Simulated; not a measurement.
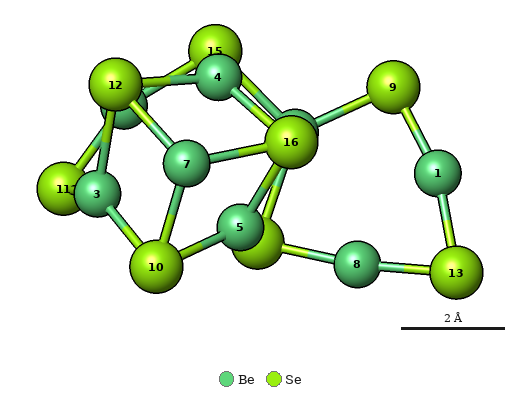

Fig. 1: The structure (ball-and-stick view, seen at a tilt; atoms are numbered from 1 in the order of the input). Sticks mark near contacts. Bond lengths as drawn: Be–Se 2.00 to 2.46 Å.

## Be₈Se₈ (charge −1): single-point calculation

- system: Be₈Se₈, charge −1, multiplicity 2
- method: UKS PBE-D4/def2-SVP

The geometry comes from this level: PBE-D4/def2-SVP.

### Input
```yaml
crystal:
  periodic: [false, false, false]
  atoms:
    - {symbol: Be, position_ang: [0.442080, -0.022875, -3.883388]}
    - {symbol: Be, position_ang: [-1.333679, 1.349277, 1.985561]}
    - {symbol: Be, position_ang: [-0.421037, -0.590724, 2.920862]}
    - {symbol: Be, position_ang: [0.786338, 1.616253, 0.808037]}
    - {symbol: Be, position_ang: [0.424317, -1.278361, 0.261974]}
    - {symbol: Be, position_ang: [-0.777634, 0.877584, -1.373402]}
    - {symbol: Be, position_ang: [1.793478, -0.313325, 1.886914]}
    - {symbol: Be, position_ang: [-0.368052, -1.758260, -2.476224]}
    - {symbol: Se, position_ang: [-0.183856, 1.762290, -3.222873]}
    - {symbol: Se, position_ang: [0.846108, -2.217622, 2.196872]}
    - {symbol: Se, position_ang: [-2.444231, -0.150940, 2.853942]}
    - {symbol: Se, position_ang: [0.906212, 1.351507, 3.009067]}
    - {symbol: Se, position_ang: [0.786406, -2.038282, -4.105027]}
    - {symbol: Se, position_ang: [-1.456016, -1.219453, -0.810175]}
    - {symbol: Se, position_ang: [-1.053334, 2.471099, 0.160596]}
    - {symbol: Se, position_ang: [2.052899, 0.161854, -0.212736]}
basis:
  gaussian: {orbitals: def2-SVP}
total_charge: -1
magnetization: {spin_polarized: true, initial_magnetization: 1}
hamiltonian: {xc: pbe, dispersion: d4}
scf: {omitted_lower_state_checks: [starts]}
output: {orbitals: {seedname: orbitals}}
```

Launch command:
```bash
dft run in.yaml --threads 4 --pin off --events-out ev --progress --plain --max-ram 6963MiB
```

### What the program printed
```
Functional definition: PBE
  name "PBE"
  cite "Perdew, Burke & Ernzerhof, Phys. Rev. Lett. 77, 3865 (1996) doi:10.1103/PhysRevLett.77.3865"
  parent pbe
  parameter kappa = 0.804
  parameter beta = 0.06672455060314922
  exchange = pbe_x(kappa = kappa, mu = beta*pi^2/3)
  correlation = pbe_c(beta = beta)
these checks for a lower state are left out or cut short: starts
3840 factors; their error is unknown
mean field evaluation 1: about -525877.6248 eV, gradient 2.3e1 eV
mean field evaluation 2: about -525872.9638 eV, gradient 2.9e1 eV
mean field evaluation 4: about -525879.8399 eV, gradient 3.8e0 eV
mean field evaluation 8: about -525879.9375 eV, gradient 1.2e-1 eV
mean field evaluation 16: about -525879.1364 eV, gradient 2.6e-3 eV
mean field -525879.13642732 eV, -19325.7018100229 hartree, gradient 2.6e-5 eV, S^2 0.753779; 0 other end points of the search recorded, 0 dependent functions left out
reference -525879.13649470 eV, -19325.7018124991 hartree; 153, 152 occupied and 175, 176 virtual orbitals, 3840 factors
Total energy: -525880.61655163 eV, -19325.7562035881 hartree
Checks for a lower state left out: starts
```

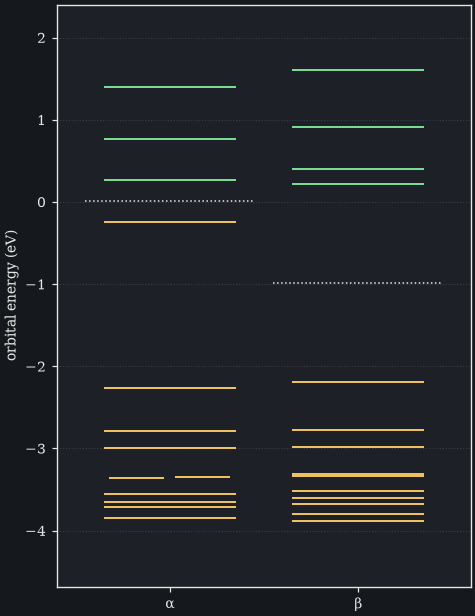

Fig. 2: Orbital energies near the frontier for α and β spins; the dotted line parts filled from empty levels, and levels within 0.02 eV of each other stand side by side. α: highest filled −0.25 eV, lowest empty 0.26 eV, 0.51 eV apart; β: highest filled −2.19 eV, lowest empty 0.22 eV, 2.41 eV apart.

### Key numbers

| quantity | value |
| --- | --- |
| outcome | converged |
| total energy | −525880.6166 eV |
| mean-field energy | −525879.1365 eV |
| dispersion energy | −1.4801 eV |
| ⟨S²⟩ | 0.754 |
| SCF solution under orbital rotations | stable |
| HOMO (either spin) | −0.25 eV |
| LUMO (either spin) | 0.22 eV |
| hardware | 4 threads of Arm Neoverse V2, 23 GiB of memory available, shared host |
| wall time | 32 s (CPU time 2 min) |
| peak memory | 1.4 GiB |
